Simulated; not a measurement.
SnNH4ClO2: single-point calculation

System: SnNH4ClO2.
Method: RKS PBE/def2-SVPD.

Some settings of this run were made unusual or wrong on purpose. The geometry comes from this level: PBE0-D4/def2-TZVP.

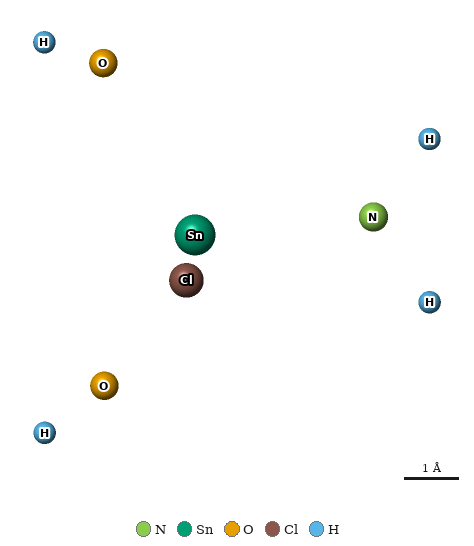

Figure 1. The structure as given in the input (ball-and-stick view, seen at a tilt). Sticks are drawn by distance; a stretched bond gets none, so the picture shows separate pieces.

Input file
```yaml
crystal:
  periodic: [false, false, false]
  atoms:
    - {symbol: N, position_ang: [-1.445856, 0.668227, -2.974518]}
    - {symbol: Sn, position_ang: [0.185053, -0.072313, 0.320728]}
    - {symbol: O, position_ang: [2.139900, -3.142547, -0.146140]}
    - {symbol: O, position_ang: [-2.525233, -0.390927, 2.773786]}
    - {symbol: Cl, position_ang: [2.998594, 2.866630, 2.038346]}
    - {symbol: H, position_ang: [-2.578906, 2.207105, -2.946342]}
    - {symbol: H, position_ang: [-0.214887, 0.822626, -4.428306]}
    - {symbol: H, position_ang: [3.629265, -3.180655, 0.892500]}
    - {symbol: H, position_ang: [-2.021068, 0.134173, 4.437630]}
basis:
  gaussian: {orbitals: def2-SVPD, final_grid: {core_spheres: 20, valence_spheres: 16, degree: 47}}
hamiltonian: {xc: {name: PBE}}
scf: {lower_state_search: full}
output: {forces: true}
```

Hardware: 4 threads of Arm Neoverse V2, 23 GiB of memory available, shared host.

Launch command:
```bash
dft run in.yaml --threads 4 --pin off --events-out ev --progress --plain --max-ram 10444MiB
```

What the program printed
```
Functional definition: PBE
  name "PBE"
  cite "Perdew, Burke & Ernzerhof, Phys. Rev. Lett. 77, 3865 (1996) doi:10.1103/PhysRevLett.77.3865"
  parent pbe
  parameter kappa = 0.804
  parameter beta = 0.06672455060314922
  exchange = pbe_x(kappa = kappa, mu = beta*pi^2/3)
  correlation = pbe_c(beta = beta)
1430 factors; their error is unknown
mean field evaluation 1: about -23913.5786 eV, gradient 1.2e2 eV
mean field evaluation 2: about -22761.8685 eV, gradient 2.8e2 eV
mean field evaluation 4: about -23320.8561 eV, gradient 2.6e2 eV
mean field evaluation 8: about -23952.9912 eV, gradient 4.4e1 eV
mean field evaluation 16: about -23961.0268 eV, gradient 3.8e0 eV
mean field evaluation 32: about -23961.0742 eV, gradient 1.2e-1 eV
mean field evaluation 64: about -23933.1524 eV, gradient 5.8e1 eV
mean field evaluation 96: about -23961.0715 eV, gradient 6.5e-1 eV
mean field evaluation 128: about -23954.1710 eV, gradient 2.6e1 eV
mean field evaluation 160: about -23956.6005 eV, gradient 1.4e1 eV
mean field evaluation 192: about -23959.9903 eV, gradient 1.7e1 eV
mean field evaluation 224: about -23961.0596 eV, gradient 1.7e-2 eV
mean field evaluation 256: about -23912.9601 eV, gradient 1.0e2 eV
mean field evaluation 288: about -23961.0342 eV, gradient 1.6e0 eV
mean field evaluation 320: about -23961.0749 eV, gradient 2.7e-2 eV
mean field -23961.07722129 eV, -880.5533464810 hartree, gradient 5.1e-8 eV, S^2 0.000000; 12 other end points of the search recorded, 0 dependent functions left out
the calculation of the forces begins
reference -23961.07729517 eV, -880.5533491960 hartree; 33, 33 occupied and 124, 124 virtual orbitals, 1430 factors
Total energy: -23961.07729517 eV, -880.5533491960 hartree
Atom 0 at    -1.445856     0.668227    -2.974518 Å, force     0.323453     2.475680    -1.796725 eV/Å
Atom 1 at     0.185053    -0.072313     0.320728 Å, force     0.001112    -0.283562     0.268764 eV/Å
Atom 2 at     2.139900    -3.142547    -0.146140 Å, force     2.768856     0.612703     2.358752 eV/Å
Atom 3 at    -2.525233    -0.390927     2.773786 Å, force     1.710146     1.198156     3.040044 eV/Å
Atom 4 at     2.998594     2.866630     2.038346 Å, force    -0.389689    -0.403365    -0.241461 eV/Å
Atom 5 at    -2.578906     2.207105    -2.946342 Å, force     2.275802    -2.671575    -0.255399 eV/Å
Atom 6 at    -0.214887     0.822626    -4.428306 Å, force    -2.333218     0.027623     2.633975 eV/Å
Atom 7 at     3.629265    -3.180655     0.892500 Å, force    -3.325528     0.179190    -2.276407 eV/Å
Atom 8 at    -2.021068     0.134173     4.437630 Å, force    -1.030935    -1.134851    -3.731542 eV/Å
Dipole moment:    -0.428617    -0.137124    -0.556023 e Å
```

Outcome

| quantity | value |
| --- | --- |
| outcome | converged |
| total energy | −23961.0773 eV |
| SCF solution under orbital rotations | stable |
| largest force (length of the vector) | 4.034 eV/Å |
| dipole moment | 3.44 D |
| wall time | 39 s (CPU time 2.5 min) |
| peak memory | 0.37 GiB |

What went wrong

The input was spoiled on purpose: the coordinates are scaled as if typed in the wrong unit. The run converged all the same; its numbers are those of the faulty input and shouldn't be used.
